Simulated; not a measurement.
**Run report: ScPd, elastic-constant calculation**

ScPd (Pm-3m, 2 atoms in the cell), computed with DFT, r2SCAN, plane waves, PAW, no spin polarisation.

The structure derives from an entry of the Crystallography Open Database. It belongs to a series of runs on one base structure; here: strain amplitude 0.08, PAW files.

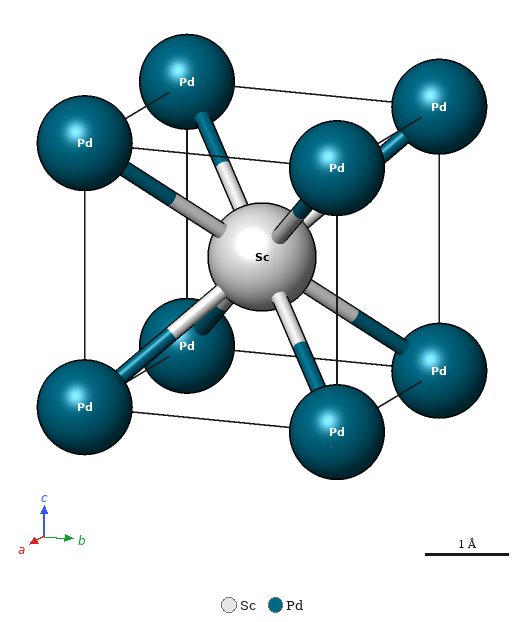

The structure as given in the input (ball-and-stick view of the cell of the calculation, seen slightly off an axis). Near neighbours in the crystal (not all of them lie inside the picture): Sc has 8 Pd at 2.85 Å; Pd has 8 Sc at 2.85 Å.

### The input
```yaml
crystal:
  lattice:
    - [3.29463768245, 0.0, 0.0]
    - [0.0, 3.29463768245, 0.0]
    - [0.0, 0.0, 3.29463768245]
  atoms:
    - { symbol: Sc, position: [0.5, 0.5, 0.5] }
    - { symbol: Pd, position: [0.0, 0.0, 0.0] }
kpoints:
  mp_grid: { grid: [14, 14, 14] }
scf:
  occupations: { method: fermi_dirac, width: 0.1 }
hamiltonian:
  xc: r2scan
  pseudopotentials: { kind: paw }
elastic:
  mode: relaxed_ion
  stencil: four_point
  amplitude: 0.08
```

Machine: 1 thread of Intel Xeon (Granite Rapids), 64 GiB of memory available, shared host.

Command:
```bash
dft run input.yaml --threads 1 --pin off --max-ram 2560MiB --backend cpu --events-out ev --progress --plain --runs-dir out
```

### What the program printed
```
Engine: dft, x86_64-unknown-linux-gnu
Pseudopotentials: kind: paw
Pseudopotential: Sc, paw, valence charge 11, recommended cutoff 500 eV (meta_gga), Sc.paw
Pseudopotential: Pd, paw, valence charge 18, recommended cutoff 500 eV (meta_gga), Pd.paw
Functional definition: r2SCAN
  parameter k0 = 0.174
  parameter k1 = 0.065
  parameter a1 = 4.9479
  exchange = r2scan_x(k0 = k0, k1 = k1, a1 = a1)
  correlation = r2scan_c
Crystal: 2 atoms, lattice volume = 35.762 Å³
Basis set: ecut = 500 eV, 925 PW (Γ), exchange–correlation on 120×120×120 points (64 copies of the dense FFT grid, shifted against one another)
Bands: 19, of which v1, the nominal top of the filled ones, is band 15 counted from 1 (14 counted from 0)
Symmetry: 48 space group operations
Space group: Pm-3m (ITA 221), of the structure as read, at distance tolerance 3.3e-5 Å
k-points: 120 of 2744
Non-local potential: Sc, projectors of the file, l = 0: 3, l = 1: 2, l = 2: 3, l = 3: 1
Non-local potential: Pd, projectors of the file, l = 0: 2, l = 1: 2, l = 2: 2, l = 3: 1
PAW form: soft (Blöchl's): semilocal exchange-correlation on the pseudo side does not see the compensation charge
PAW frozen core: Sc, regenerated for the run's functional (the file was generated under x = pbe(κ = 0.804, μ = 0.2195149727645171), c = pbe(β = 0.06672455060314922))
PAW frozen core: Pd, regenerated for the run's functional (the file was generated under x = pbe(κ = 0.804, μ = 0.2195149727645171), c = pbe(β = 0.06672455060314922))
PAW one-centre angular grid: Sc, 590 points (default); XC on 160 Gauss nodes
PAW one-centre angular grid: Pd, 590 points (default); XC on 160 Gauss nodes
Initial density: superposition of atomic densities (neutral atoms: chi_scale 0, normalization atom), corrected by the library's trained network
Initial wavefunctions: pseudopotential atomic-orbital guess
Functional: x = r2scan, c = r2scan; τ floored in thin density (d = 2e-4 eV/Å³)
SCF iter   1: F=—  HF=-9128.182050 eV  |F-HF|=—  |Δ(HF+E_count)|=         —  Δρ=1.77e-2  dr2=1.79e-1  dr2_τ=2.18e-2  ethr=1.77e-3  ⟨swp⟩=4.9  Hψ=9256  notcnv=0
preconditioner: auto → none  [metal: Δε(μ)=0.030 eV  Ē_g=5.736 eV  σ=0.100 eV  W_gap=0.07  n_scr=6 (ndim 8)  ℏωp=22.4 eV  f_vac=0.000  D(μ)=1.03/eV (n_scr^D=6)  sad-step TF]
SCF iter   2: F=—  HF=-9128.201609 eV  |F-HF|=—  |Δ(HF+E_count)|=   1.96e-2  Δρ=7.73e-3  dr2=1.72e-2  dr2_τ=3.16e-3  ethr=6.18e-4  ⟨swp⟩=2.0  Hψ=3679  notcnv=0
SCF iter   3: F=—  HF=-9128.199267 eV  |F-HF|=—  |Δ(HF+E_count)|=   2.34e-3  Δρ=2.50e-3  dr2=2.17e-3  dr2_τ=3.73e-4  ethr=5.94e-5  ⟨swp⟩=2.0  Hψ=4325  notcnv=0
SCF iter   4: F=—  HF=-9128.199479 eV  |F-HF|=—  |Δ(HF+E_count)|=   2.12e-4  Δρ=1.72e-3  dr2=9.58e-4  dr2_τ=8.81e-5  ethr=7.48e-6  ⟨swp⟩=2.1  Hψ=3102  notcnv=0
SCF iter   5: F=—  HF=-9128.199504 eV  |F-HF|=—  |Δ(HF+E_count)|=   2.47e-5  Δρ=5.32e-4  dr2=6.59e-5  dr2_τ=2.05e-6  ethr=3.30e-6  ⟨swp⟩=2.0  Hψ=2958  notcnv=0
SCF iter   6: F=—  HF=-9128.199527 eV  |F-HF|=—  |Δ(HF+E_count)|=   2.31e-5  Δρ=1.02e-4  dr2=2.85e-6  dr2_τ=1.21e-7  ethr=2.27e-7  ⟨swp⟩=2.4  Hψ=3663  notcnv=0
SCF iter   7: F=—  HF=-9128.199529 eV  |F-HF|=—  |Δ(HF+E_count)|=   2.03e-6  Δρ=7.16e-6  dr2=1.48e-8  dr2_τ=1.47e-9  ethr=9.81e-9  ⟨swp⟩=2.2  Hψ=3808  notcnv=0
SCF iter   8: F=—  HF=-9128.199529 eV  |F-HF|=—  |Δ(HF+E_count)|=   2.84e-8  Δρ=1.10e-6  dr2=3.43e-10  dr2_τ=2.15e-11  ethr=5.09e-11  ⟨swp⟩=2.0  Hψ=3881  notcnv=0
SCF iter   9: F=—  HF=-9128.199529 eV  |F-HF|=—  |Δ(HF+E_count)|=  4.27e-10  Δρ=1.60e-7  dr2=1.80e-11  dr2_τ=5.54e-13  ethr=1.18e-12  ⟨swp⟩=2.0  Hψ=3621  notcnv=0
SCF iter  10: F=-9128.199529 eV  HF=-9128.199529 eV  |F-HF|=3.64e-12  |Δ(HF+E_count)|=  9.09e-12  Δρ=1.26e-8  dr2=9.60e-14  dr2_τ=1.48e-15  ethr=1.00e-12  ⟨swp⟩=3.0  Hψ=9335  notcnv=0
SCF 1 converged in 10 iterations: F = -9128.199529 eV  dr2 = 9.60e-14
  greatest PAW one-centre occupation: 1.003 electrons in one spin orbital (limit 2), on the Pd atom at site 1 (counted from 0), in its partial waves of l = 0
Initial density: handed on by an earlier stage of this run
Initial wavefunctions: those handed on with the density
iter 1 solved again at ethr=1.00e-12 eV; its pass at ethr=3.10e-3 eV (dr2=9.08e-14 eV) is discarded
SCF iter   1: F=—  HF=-9128.199529 eV  |F-HF|=—  |Δ(HF+E_count)|=         —  Δρ=1.25e-8  dr2=9.56e-14  dr2_τ=1.42e-15  ethr=1.00e-12  ⟨swp⟩=1.1  Hψ=9498  notcnv=0
preconditioner: auto → none  [metal: Δε(μ)=0.079 eV  Ē_g=5.442 eV  σ=0.100 eV  W_gap=0.19  n_scr=6 (ndim 8)  ℏωp=22.4 eV  f_vac=0.000  D(μ)=1.06/eV (n_scr^D=6)]
SCF iter   2: F=—  HF=-9128.199529 eV  |F-HF|=—  |Δ(HF+E_count)|=  1.82e-12  Δρ=2.06e-8  dr2=1.88e-13  dr2_τ=1.46e-14  ethr=1.00e-12  ⟨swp⟩=4.0  Hψ=7731  notcnv=0
SCF iter   3: F=-9128.199529 eV  HF=-9128.199529 eV  |F-HF|=0.00e0  |Δ(HF+E_count)|=  1.82e-12  Δρ=5.35e-9  dr2=1.46e-14  dr2_τ=6.05e-16  ethr=1.00e-12  ⟨swp⟩=2.4  Hψ=7349  notcnv=0
SCF 2 converged in 3 iterations: F = -9128.199529 eV  dr2 = 1.46e-14
[... from here on the iterations of each SCF are left out, up to the last one ...]
Crystal: 2 atoms, lattice volume = 30.040 Å³
Basis set: ecut = 500 eV, 755 PW (Γ), exchange–correlation on 120×120×120 points (64 copies of the dense FFT grid, shifted against one another)
Symmetry: 16 space group operations
k-points: 288 of 2744
preconditioner: auto → Kerker (q_TF=auto, 2.712 Å⁻¹)  [metal: Δε(μ)=0.025 eV  Ē_g=5.749 eV  σ=0.100 eV  W_gap=0.06  n_scr=10 (ndim 8)  ℏωp=24.4 eV  f_vac=0.000  D(μ)=1.43/eV (n_scr^D=10)]
SCF 3 converged in 13 iterations: F = -9127.592025 eV  dr2 = 2.74e-14
Crystal: 2 atoms, lattice volume = 41.484 Å³
Basis set: ecut = 500 eV, 1037 PW (Γ), exchange–correlation on 120×120×120 points (64 copies of the dense FFT grid, shifted against one another)
preconditioner: auto → Kerker (q_TF=auto, 2.570 Å⁻¹)  [metal: Δε(μ)=0.006 eV  Ē_g=5.082 eV  σ=0.100 eV  W_gap=0.01  n_scr=14 (ndim 8)  ℏωp=20.8 eV  f_vac=0.000  D(μ)=1.49/eV (n_scr^D=14)]
SCF 4 converged in 14 iterations: F = -9127.831240 eV  dr2 = 1.09e-14
Crystal: 2 atoms, lattice volume = 38.623 Å³
Basis set: ecut = 500 eV, 981 PW (Γ), exchange–correlation on 120×120×120 points (64 copies of the dense FFT grid, shifted against one another)
preconditioner: auto → Kerker (q_TF=auto, 2.601 Å⁻¹)  [metal: Δε(μ)=0.010 eV  Ē_g=5.033 eV  σ=0.100 eV  W_gap=0.03  n_scr=14 (ndim 8)  ℏωp=21.5 eV  f_vac=0.000  D(μ)=1.41/eV (n_scr^D=6)]
SCF 5 converged in 13 iterations: F = -9128.091825 eV  dr2 = 1.90e-14
Crystal: 2 atoms, lattice volume = 32.901 Å³
Basis set: ecut = 500 eV, 843 PW (Γ), exchange–correlation on 120×120×120 points (64 copies of the dense FFT grid, shifted against one another)
preconditioner: auto → none  [metal: Δε(μ)=0.007 eV  Ē_g=5.896 eV  σ=0.100 eV  W_gap=0.02  n_scr=6 (ndim 8)  ℏωp=23.3 eV  f_vac=0.000  D(μ)=1.23/eV (n_scr^D=6)]
SCF 6 converged in 12 iterations: F = -9128.064524 eV  dr2 = 3.64e-14
Crystal: 2 atoms, lattice volume = 35.533 Å³
Basis set: ecut = 500 eV, 879 PW (Γ), exchange–correlation on 120×120×120 points (64 copies of the dense FFT grid, shifted against one another)
Symmetry: 8 space group operations
k-points: 456 of 2744
preconditioner: auto → none  [metal: Δε(μ)=0.016 eV  Ē_g=5.483 eV  σ=0.100 eV  W_gap=0.04  n_scr=8 (ndim 8)  ℏωp=22.5 eV  f_vac=0.000  D(μ)=1.17/eV (n_scr^D=6)]
SCF 7 converged in 13 iterations: F = -9128.071523 eV  dr2 = 1.54e-14
preconditioner: auto → none  [metal: Δε(μ)=0.004 eV  Ē_g=5.524 eV  σ=0.100 eV  W_gap=0.01  n_scr=8 (ndim 8)  ℏωp=22.5 eV  f_vac=0.000  D(μ)=1.14/eV (n_scr^D=6)]
SCF 8 converged in 11 iterations: F = -9128.071523 eV  dr2 = 1.12e-14
Crystal: 2 atoms, lattice volume = 35.705 Å³
Basis set: ecut = 500 eV, 905 PW (Γ), exchange–correlation on 120×120×120 points (64 copies of the dense FFT grid, shifted against one another)
preconditioner: auto → none  [metal: Δε(μ)=0.016 eV  Ē_g=5.465 eV  σ=0.100 eV  W_gap=0.04  n_scr=8 (ndim 8)  ℏωp=22.4 eV  f_vac=0.000  D(μ)=1.09/eV (n_scr^D=6)]
SCF 9 converged in 9 iterations: F = -9128.168127 eV  dr2 = 8.30e-14
SCF iter   1: F=—  HF=-9128.168068 eV  |F-HF|=—  |Δ(HF+E_count)|=         —  Δρ=2.09e-4  dr2=7.42e-6  dr2_τ=7.41e-6  ethr=1.00e-12  ⟨swp⟩=10.3  Hψ=73326  notcnv=0
SCF iter   2: F=—  HF=-9128.168125 eV  |F-HF|=—  |Δ(HF+E_count)|=   5.74e-5  Δρ=9.91e-5  dr2=8.06e-7  dr2_τ=2.61e-7  ethr=1.00e-12  ⟨swp⟩=4.4  Hψ=30875  notcnv=0
SCF iter   3: F=—  HF=-9128.168127 eV  |F-HF|=—  |Δ(HF+E_count)|=   2.06e-6  Δρ=3.74e-5  dr2=2.31e-7  dr2_τ=3.72e-8  ethr=1.00e-12  ⟨swp⟩=3.7  Hψ=23327  notcnv=0
SCF iter   4: F=—  HF=-9128.168127 eV  |F-HF|=—  |Δ(HF+E_count)|=   5.01e-7  Δρ=4.06e-5  dr2=8.65e-7  dr2_τ=5.23e-8  ethr=1.00e-12  ⟨swp⟩=4.0  Hψ=23862  notcnv=0  recentre
SCF iter   5: F=—  HF=-9128.168127 eV  |F-HF|=—  |Δ(HF+E_count)|=   1.18e-7  Δρ=7.19e-6  dr2=9.80e-9  dr2_τ=4.90e-10  ethr=1.00e-12  ⟨swp⟩=3.7  Hψ=22818  notcnv=0
SCF iter   6: F=—  HF=-9128.168127 eV  |F-HF|=—  |Δ(HF+E_count)|=   5.08e-9  Δρ=1.70e-6  dr2=6.33e-10  dr2_τ=8.48e-11  ethr=1.00e-12  ⟨swp⟩=2.1  Hψ=15767  notcnv=0
SCF iter   7: F=—  HF=-9128.168127 eV  |F-HF|=—  |Δ(HF+E_count)|=  7.20e-10  Δρ=3.33e-7  dr2=1.53e-11  dr2_τ=3.28e-12  ethr=1.00e-12  ⟨swp⟩=2.0  Hψ=14666  notcnv=0
SCF iter   8: F=—  HF=-9128.168127 eV  |F-HF|=—  |Δ(HF+E_count)|=  7.82e-11  Δρ=4.91e-8  dr2=8.44e-13  dr2_τ=9.44e-14  ethr=5.26e-14 (applied; sched 1.00e-12)  ⟨swp⟩=2.0  Hψ=13427  notcnv=0
SCF iter   9: F=-9128.168127 eV  HF=-9128.168127 eV  |F-HF|=3.64e-12  |Δ(HF+E_count)|=  1.82e-12  Δρ=1.78e-8  dr2=8.31e-14  dr2_τ=5.04e-15  ethr=1.00e-12  ⟨swp⟩=4.0  Hψ=27026  notcnv=0
SCF 10 converged in 9 iterations: F = -9128.168127 eV  dr2 = 8.31e-14
1 of the elastic batch's strained cells closed on another state than the unstrained crystal's, so that the constants are between two states. The farthest is the member of strain η1, δ = -1.6e-1: the two states' filled orbitals part by 0.359, averaged over the k-points, and by 0.931 at one (0: one state; 1: an orbital that one fills and the other leaves empty or, under typed occupations or an excitation over a fill by count, two orbitals of unlike fill that trade places); up to 0.600 and 0.900 are taken as one state's
WARN: the elastic stencil's two pairs of strained cells disagree: C11 (strain 11) reads 164.96 GPa from the cells at ±δ and 180.66 from those at ±2δ, which the stencil makes 159.73; C44 (strain 23) reads 43.74 GPa from the cells at ±δ and 45.36 from those at ±2δ, which the stencil makes 43.20; the limit is 2 % of the column's largest entry (no column's own pairs agree, so each is held to its own). A stress that is smooth and near linear over the cells gives both pairs one slope, so the constants of these columns, the constants that the crystal's symmetry builds from them and the moduli and the stability verdict built on them are in doubt. The run cannot say why: a stress can step, spike or bend among the cells where one crosses a shell of plane waves, a level moves through the Fermi level, a cell closes on another electronic state than the others, a meta-GGA's stress is rough on its exchange-correlation grid or a stop is loose for the amplitude. What the pairs differ by is no error bar: the stress can be rough over more than the stencil spans, and a strongly curved stress can set them apart with the constant right. Do, by cause. A level at the Fermi level under a smearing: rerun at denser k-point meshes (`kpoints.mp_grid`) until the constants settle, or, beside `scf.occupations.excite`, which holds the batch to one k-point, in a larger cell (`crystal.supercell`), with `scf.occupations.excite.from.band` and `scf.occupations.excite.to.band` named anew among its bands, though a larger cell thins the excitation and may not help on a shared level. Another electronic state, above all under a hybrid functional: compare the cells' free energies and moments, and start the crystal on the lower state, held or seeded so that its symmetry allows it. A loose stop: tighten `scf.convergence.dr2_threshold`, under a hybrid functional `scf.exx.energy_threshold`, and `elastic.f_tol` under relaxed ions. A shell of plane waves: raise `basis.ecutwfc`, or take `elastic.basis: deformed` where the deck allows it. A meta-GGA's grid: raise `basis.xc_grid` where the deck allows it. Rerun with a change of mesh, stop, cutoff or grid: a constant that moves under it is not yet the crystal's. A batch that also warns of a relaxation far from harmonic goes by that warning's remedy first
SCF converged after 3 iterations
Free energy (F): -9128.199529 eV
Harris-Foulkes:  -9128.199529 eV  (|F-HF|=0.00e0)
Internal energy: -9128.162666 eV  (E = F + TS)
E sigma→0 (E₀):  -9128.181097 eV
Entropy (-TS):   -0.036863 eV (-18.432 meV/atom)
Fermi energy:    15.324987 eV
--- Per-component energies (eV) ---
  E_band       = -371.212951
  E_kinetic    = 777.616896
  E_local      = -2874.668703  (includes V_loc(G=0)·N_el)
  E_nonlocal   = 295.680356
  E_hartree    = 1124.308158
  E_xc         = -262.218077
  E_vxc        = -377.742478  (∫ρ·V_xc dr)
  E_paw        = -4735.033933  (= ΣΔE_a)
  E_vpaw       = -468.030463  (= ΣTr[D̂ρ^β])
  E_aug_tail   = 0.000120  (compensation charges beyond the density's cutoff)
  E_vtau       = 27.315011  (kinetic-family band-sum trace: ∫τ·v_τ [+ j·A + Jᵃ·Aᵃ] dr)
  E_ewald      = -3453.156904
  E_core_change = -0.690578  (= ΣΔE_core)
  E_smearing   = -0.036863  (= −TS)
  E_closure    = 0.000000  (closes the sum)
  Σ components = -9128.199529   (vs F -9128.199529, Δ=0.00e0)
--- Forces (eV/Å), atoms counted from 1 ---
  atom   1  Sc     0.00000000     0.00000000     0.00000000
  atom   2  Pd     0.00000000    -0.00000000    -0.00000000
  max |Σ_I F_I| component: 5.31e-29 eV/Å
--- Stress (GPa, compression-positive) ---
       -0.026968      -0.000000       0.000000
       -0.000000      -0.026968       0.000000
        0.000000       0.000000      -0.026968
  P = ⅓ Tr σ = -0.0270 GPa (-0.270 kbar)
--- Band table (eV; the first three rows and the last of 120) ---
  k-point 0: bands = ["-72.0672", "-36.9361", "-36.9361", "-36.9361", "-36.8062", "-14.3376", "-14.3376", "-14.3376", "8.2162", "10.4064", "10.4064", "12.2823", "12.2823", "12.2823", "16.6293", "16.6293", "18.6873", "18.6873", "18.6873"]
  k-point 1: bands = ["-72.0671", "-36.9445", "-36.9360", "-36.9360", "-36.7984", "-14.3482", "-14.3370", "-14.3370", "8.3073", "10.4359", "10.4558", "12.2653", "12.2653", "12.2947", "16.5794", "16.6402", "18.5326", "18.5326", "18.6641"]
  k-point 2: bands = ["-72.0669", "-36.9643", "-36.9356", "-36.9356", "-36.7802", "-14.3779", "-14.3353", "-14.3353", "8.5742", "10.5208", "10.5982", "12.2184", "12.2184", "12.3299", "16.4369", "16.6490", "18.1606", "18.1606", "18.5990"]
  k-point 119: bands = ["-72.0626", "-36.9619", "-36.9619", "-36.9619", "-36.7528", "-14.4979", "-14.4979", "-14.4979", "11.0850", "11.0850", "11.0850", "13.2410", "13.2410", "14.1436", "14.1436", "14.1436", "19.1424", "19.1424", "21.2216"]
--- Elastic constants: 2 strain directions × 4 members + reference (group order 48) ---
  dense FFT box of the reference and of every strained cell: 30×30×30
  strains applied: 11, 23; error gains: componentwise 1.00 (the most a stress slope's error grows in a printed constant), spectral 1.73 (1 for all six strains in a standard setting)
  C = ∂σ_k/∂η_j (tension-positive GPa; Voigt order 11 22 33 23 13 12):
       159.729     98.228     98.228     -0.000     -0.000     -0.000
        98.228    159.729     98.228     -0.000     -0.000     -0.000
        98.228     98.228    159.729     -0.000     -0.000     -0.000
        -0.000      0.000     -0.000     43.200      0.000     -0.000
         0.000      0.000     -0.000     -0.000     43.200     -0.000
         0.000     -0.000      0.000      0.000      0.000     43.200
  reference stress σ⁰ (GPa):      0.027      0.027      0.027     -0.000     -0.000      0.000
  C* (energy form; C + prestress term) asymmetry max|C*_kj − C*_jk| = 4.263e-14 GPa — a small one proves nothing (zero by symmetry where the batch's group is 432, −43m or m−3m); a large one is finite-difference/SCF noise where every solve meets its electron count
  moduli (Voigt/Reuss/Hill, GPa): K = 118.73/118.73/118.73   G = 38.22/37.18/37.70   E = 102.27   ν = 0.356
  mechanically stable: yes (min eigenvalue of sym C = 43.20 GPa)
  strain η (Voigt 11):  stress-route row diagonal C_11 = 159.73 GPa, energy-path curvature d²(F+E_count+ΔE)/dδ²/Ω₀ = 169.63 GPa
    cells at ±δ against ±2δ: C11 164.96 and 180.66 GPa, apart by 9.83 % of the column's largest entry
         δ    σ_11 (GPa)             F (eV)   n_scf  n_hpsi   n_pw
    -1.600e-1     -40.1047       -9127.5920248      13  138870    792   relax 0 steps, max|allowed force component| 1.43e-30 eV/Å
    -8.000e-2     -15.4799       -9128.0645235      12  226077    852   relax 0 steps, max|allowed force component| 4.34e-30 eV/Å
     8.000e-2      10.9141       -9128.0918251      13  133140   1008   relax 0 steps, max|allowed force component| 1.01e-29 eV/Å
     1.600e-1      17.7071       -9127.8312398      14  149938   1072   relax 0 steps, max|allowed force component| 1.26e-29 eV/Å
  strain η (Voigt 23):  stress-route row diagonal C_44 = 43.20 GPa, energy-path curvature d²(F+E_count+ΔE)/dδ²/Ω₀ = 43.70 GPa
    cells at ±δ against ±2δ: C44 43.74 and 45.36 GPa, apart by 3.74 % of the column's largest entry
         δ    σ_23 (GPa)             F (eV)   n_scf  n_hpsi   n_pw
    -1.600e-1      -7.2570       -9128.0715233      13  249807    924   relax 0 steps, max|allowed force component| 3.39e-29 eV/Å
    -8.000e-2      -3.4991       -9128.1681274       9  251486    932   relax 0 steps, max|allowed force component| 3.55e-29 eV/Å
     8.000e-2       3.4991       -9128.1681274       9  249703    932   relax 0 steps, max|allowed force component| 1.34e-29 eV/Å
     1.600e-1       7.2570       -9128.0715233      11  195939    924   relax 0 steps, max|allowed force component| 2.19e-28 eV/Å
```

### File elastic.tsv
```
# convention: tension-positive GPa; Voigt order 11 22 33 23 13 12; engineering shear strains; stresses and constants hold the Pulay correction, whose part of sigma0, of c and of each member's stress the lines and columns named pulay_correction_..._gpa give (of
# sigma0_gpa = 2.6967622418e-2 2.6967622418e-2 2.6967622418e-2 -0.0000000000e0 -0.0000000000e0 1.0422500324e-16
# pulay_correction_sigma0_gpa = -1.7994023004e-1 -1.7994023004e-1 -1.7994023004e-1 -0.0000000000e0 -1.1309136636e-20 -0.0000000000e0
# published_state_doubts = elastic_members_on_another_state
# c_energy_asymmetry_gpa = 4.2632564146e-14
# group_order = 48
# error_gain_componentwise = 1.0000000000e0	error_gain_spectral = 1.7320508076e0
# k_voigt_gpa = 1.1872860558e2	k_reuss_gpa = 1.1872860558e2	k_hill_gpa = 1.1872860558e2
# g_voigt_gpa = 3.8220245929e1	g_reuss_gpa = 3.7179178383e1	g_hill_gpa = 3.7699712156e1
# youngs_gpa = 1.0227415160e2	poisson = 3.5643146527e-1
# min_eigenvalue_gpa = 4.3200051846e1	stable = true
# k	c_k1_gpa	c_k2_gpa	c_k3_gpa	c_k4_gpa	c_k5_gpa	c_k6_gpa	c_energy_k1_gpa	c_energy_k2_gpa	c_energy_k3_gpa	c_energy_k4_gpa	c_energy_k5_gpa	c_energy_k6_gpa	pulay_correction_c_k1_gpa	pulay_correction_c_k2_gpa	pulay_correction_c_k3_gpa	pulay_correction_c_k4_gpa	pu
```

### Key numbers

- outcome: converged
- space group (tolerance 0.01 Å): Pm-3m (221)
- electrons treated: 29
- free energy: −9128.1995 eV
- Fermi energy: 15.325 eV
- pressure: −0.03 GPa
- largest force (length of the vector): under 0.001 eV/Å
- wall time: 2.7 min
- peak memory: 0.79 GiB

Settings chosen away from the usual ones: strain amplitude 0.08, PAW files. These settings are looser than, or depart from, a standard set-up, so the numbers are not reference values for this system.
